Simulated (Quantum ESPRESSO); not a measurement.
# MnPd: turning two sublattices against each other, part 3 of 3

How does the energy of MnPd follow the angle between its sublattices, and is it a Heisenberg cosine?

Quantum ESPRESSO 7.5; LDA; plane waves with GBRV 1.5 LDA potentials, no spin-orbit coupling.

So far, largest spin moment in the atom's sphere (μB): step 2 (the collinear order that defines the sublattices) 3.71; step 4 (angle 0°, no penalty) 3.77; step 5 (angle 45°, lambda 2 Ry) 3.76; step 6 (angle 90°, lambda 2 Ry) 3.73; step 7 (angle 180°, no penalty) 3.71.

### 8. An input with a fault

One input was spoiled on purpose, to see how the program answers.

The input, pw.in:

```
&CONTROL
  calculation = 'scf'
  prefix = 'pwscf'
  outdir = './tmp'
  pseudo_dir = './pseudo'
  disk_io = 'nowf'
/
&SYSTEM
  ibrav = 0
  nat = 4
  ntyp = 3
  ecutwfc = 34
  ecutrho = 238
  nbnd = 33
  occupations = 'smearing'
  smearing = 'fd'
  degauss = 0.00734986
  nspin = 2
  starting_magnetization(1) = 0.2333
  starting_magnetization(2) = -0.2333
  starting_magnetization(3) = 0
/
&ELECTRONS
  conv_thr = 4d-08
  electron_maxstep = 75
  mixing_beta = 0.3
/
ATOMIC_SPECIES
Mn1    54.9380 mn_lda_v1.5.uspp.F.UPF
Mn2    54.9380 mn_lda_v1.5.uspp.F.UPF
Pd    106.4200 pd_lda_v1.4.uspp.F.UPF
CELL_PARAMETERS angstrom
   2.8770000000    0.0000000000    0.0000000000
   0.0000000000    5.7540000000    0.0000000000
   0.0000000000    0.0000000000    3.5850000000
ATOMIC_POSITIONS crystal
Mn1     0.0000000000    0.0000000000    0.0000000000
Mn2     0.0000000000    0.5000000000    0.0000000000
Pd      0.5000000000    0.2500000000    0.5000000000
Pd      0.5000000000    0.7500000000    0.5000000000
K_POINTS automatic
6 3 6 0 0 0
```

Started as:

```
OMP_NUM_THREADS=1 mpirun -n 4 pw.x -nk 4 -in pw.in > pw.out
```

What it wrote:

```text
[banner, memory and clock lines left out]
Program PWSCF v.7.5 starts

     Message from routine setup:
     using ibrav=0 with symmetry is DISCOURAGED, use correct ibrav instead

     bravais-lattice index     =            0
     lattice parameter (alat)  =       5.4367  a.u.
     unit-cell volume          =     400.4935 (a.u.)^3
     number of atoms/cell      =            4
     number of atomic types    =            3
     number of electrons       =        62.00
     number of Kohn-Sham states=           33
     kinetic-energy cutoff     =      34.0000  Ry
     charge density cutoff     =     238.0000  Ry
     scf convergence threshold =      4.0E-08
     mixing beta               =       0.3000
     number of iterations used =            8  plain     mixing
     Exchange-correlation=  SLA  PZ   NOGX NOGC
                           (   1   1   0   0   0   0   0)

     [... lines left out ...]
     PseudoPot. # 1 for Mn read from file:
     mn_lda_v1.5.uspp.F.UPF
     Pseudo is Ultrasoft + core correction, Zval = 15.0

     PseudoPot. # 2 for Mn read from file:
     mn_lda_v1.5.uspp.F.UPF
     Pseudo is Ultrasoft + core correction, Zval = 15.0

     PseudoPot. # 3 for Pd read from file:
     pd_lda_v1.4.uspp.F.UPF
     Pseudo is Ultrasoft + core correction, Zval = 16.0

     atomic species   valence    mass     pseudopotential
     Mn1              15.00    54.93800     Mn( 1.00)
     Mn2              15.00    54.93800     Mn( 1.00)
     Pd               16.00   106.42000     Pd( 1.00)

     Starting magnetic structure
     atomic species   magnetization
     Mn1             0.233
     Mn2            -0.233
     Pd              0.000

      8 Sym. Ops., with inversion, found

   Cartesian axes

     site n.     atom                  positions (alat units)
         1        Mn1    tau(   1) = (   0.0000000   0.0000000   0.0000000  )
         2        Mn2    tau(   2) = (   0.0000000   1.0000000   0.0000000  )
         3        Pd     tau(   3) = (   0.5000000   0.5000000   0.6230448  )
         4        Pd     tau(   4) = (   0.5000000   1.5000000   0.6230448  )

     number of k points=    32  Fermi-Dirac smearing, width (Ry)=  0.0073

     Dense  grid:    24903 G-vectors     FFT dimensions: (  27,  54,  36)

     Smooth grid:    10713 G-vectors     FFT dimensions: (  24,  45,  25)

     Check: negative core charge=   -0.000021
     Generating pointlists ...
     new r_m :   0.3888 (alat units)  2.1136 (a.u.) for type    1
     new r_m :   0.3888 (alat units)  2.1136 (a.u.) for type    2
     new r_m :   0.3888 (alat units)  2.1136 (a.u.) for type    3

     Initial potential from superposition of free atoms

     starting charge      59.9999, renormalised to      62.0000

     negative rho (up, down):  7.278E-02 7.278E-02
     Starting wfcs are   50 randomized atomic wfcs

     Self-consistent Calculation

     iteration #  1     ecut=    34.00 Ry     beta= 0.30
     Davidson diagonalization with overlap
     ethr =  1.00E-02,  avg # of iterations =  2.0

     negative rho (up, down):  7.230E-02 7.230E-02

     total energy              =    -818.17768095 Ry
     estimated scf accuracy    <       7.68281234 Ry

     total magnetization       =     0.00 Bohr mag/cell
     absolute magnetization    =     5.65 Bohr mag/cell

     [... further iterations left out ...]

     iteration # 19     ecut=    34.00 Ry     beta= 0.30
     Davidson diagonalization with overlap
     ethr =  3.41E-10,  avg # of iterations =  5.1

     negative rho (up, down):  7.441E-02 7.441E-02

     Magnetic moment per site  (integrated on atomic sphere of radius R)
     atom   1 (R=0.389)  charge= 13.5626  magn=  3.7121
     atom   2 (R=0.389)  charge= 13.5626  magn= -3.7121
     atom   3 (R=0.389)  charge= 14.3714  magn= -0.0000
     atom   4 (R=0.389)  charge= 14.3714  magn= -0.0000

     End of self-consistent calculation

     [... lines left out ...]
     the Fermi energy is    16.4558 ev

!    total energy              =    -819.96229300 Ry
     estimated scf accuracy    <          3.0E-09 Ry
     smearing contrib. (-TS)   =      -0.00464661 Ry
     internal energy E=F+TS    =    -819.95764639 Ry

     The total energy is F=E-TS. E is the sum of the following terms:
     one-electron contribution =    -292.90447756 Ry
     hartree contribution      =     185.77785535 Ry
     xc contribution           =    -114.80625394 Ry
     ewald contribution        =    -598.02477024 Ry

     total magnetization       =     0.00 Bohr mag/cell
     absolute magnetization    =     7.93 Bohr mag/cell

     convergence has been achieved in  19 iterations
```

Run time: 26 s. Hardware: 4 MPI ranks of Arm Neoverse V2, shared host; peak memory 0.36 GiB.

The run converged, but its input is faulty, so its numbers are not to be trusted.

The fault in the input: too few bands.

Side by side:

```
                   quantity  this run  same start on sound input  difference
        largest moment (μB)    3.7121                     3.7118      3.8e-4
absolute magnetization (μB)      7.93                      7.929      1.0e-3
```

### 9. E(θ)

Not every run of the table is shown above.

Canting:

```
lambda (Ry)  typed angle (degrees)  final angle (degrees)  energy less that at the first angle (meV a seeded atom)  penalty energy, not in the total (meV a cell)  largest site moment (μB)  CPU time (s)
          -                      0                      0                                                        0                                              0                     3.766         163.8
          2                     45                  46.53                                                   -23.85                                          1.468                     3.756         216.2
          2                     90                   90.6                                                    -76.2                                         0.7442                     3.733         219.1
          2                    135                  135.2                                                   -124.1                                         0.1758                      3.72           235
          -                    180                    180                                                   -142.2                                              0                     3.712         170.3
```

Table of energy less that at the first angle by final angle between the sublattices:

```
final angle between the sublattices (degrees)  energy less that at the first angle (meV a seeded atom)
                                          0.0                                                        0
                                         46.5                                                    -23.9
                                         90.6                                                    -76.2
                                        135.2                                                     -124
                                        180.0                                                     -142
```

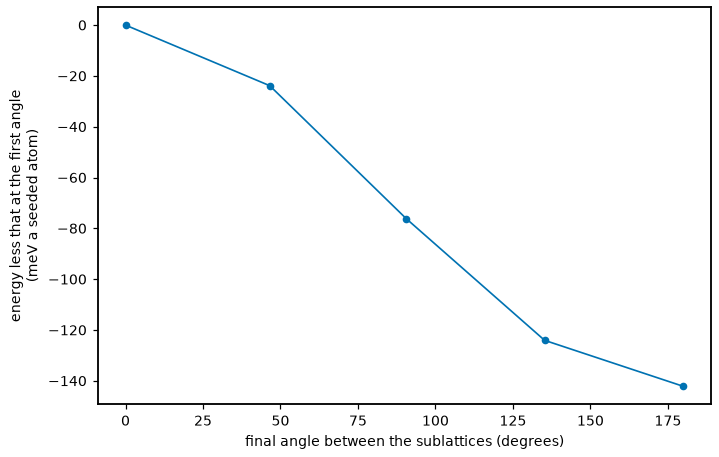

Energy less that at the first angle against final angle between the sublattices.

A fit to E = E0 − A cos θ − B cos² θ gives A = -71.3 meV and B = -4.31 meV a seeded atom.

### 10. Outcome

```yaml
angle_of_lowest_energy: 180°
range_of_the_energy: 142 meV a seeded atom
range_of_the_largest_moment: 3.71 to 3.77 μB
bilinear_coefficient_a: -71.3 meV
biquadratic_coefficient_b: -4.31 meV
```

**Reading.** The penalty holds the angles within 1.5° of the typed ones. A is negative, so opposed sublattices are favoured, and B is under a tenth of it, as a Heisenberg model has it. The largest moment changes by 1.4 % over the angles. This holds for the two sublattices of this cell; other orders were not tried. Without spin–orbit coupling only the angle between the moments matters. The mesh is coarse, so differences of some ten meV can be noise where moments are itinerant. Energies are free energies at an electronic temperature of 1160 K, which lowers moments and differences where the moments are itinerant. The cutoff lies under the 40 Ry that these files are usually run at.

[Logs and program files are shortened in this print: banners, set-up blocks, solver, clock and traceback lines can be left out without a mark of their own.]

[Logs are printed without paths, hosts, clocks, repeated set-up lines and the standing remarks that a program may print on its own settings, such as how far it seeks lower states.]

[Hosts, paths, dates, database ids (printed as entryN), source tags and the programs' standing remarks are cut or masked in the printed files.]

[Where a cell is said to come from a database of computed structures, the database is the Materials Project.]
